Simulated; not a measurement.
# Thermal expansion of AgBr

AgBr, cubic, space group Fm3̄m (No. 225), with a = 5.584 Å. Computed with LDA phonons from the program in the quasi-harmonic approximation.

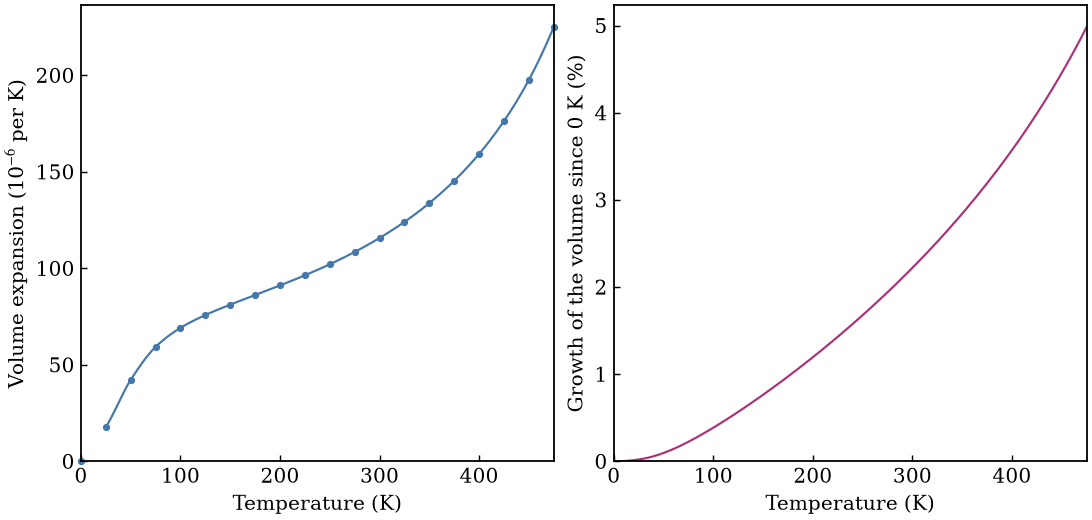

At 300 K the volume grows by 115.7 × 10⁻⁶ per kelvin, which is 38.6 × 10⁻⁶ for a length. From 0 to 475 K the volume grows by 4.98 % in all. The quasi-harmonic approximation behind this lets the phonons depend on the volume and on nothing else, which fails near melting.

Cost of the run (DFPT phonons, LDA, AgBr, 2 atoms, k-mesh 12×12×12, cutoff 420 eV, q-mesh 4×4×4): 3 min of wall time on 4 threads of Intel Xeon Platinum 8488C (Sapphire Rapids), shared host.
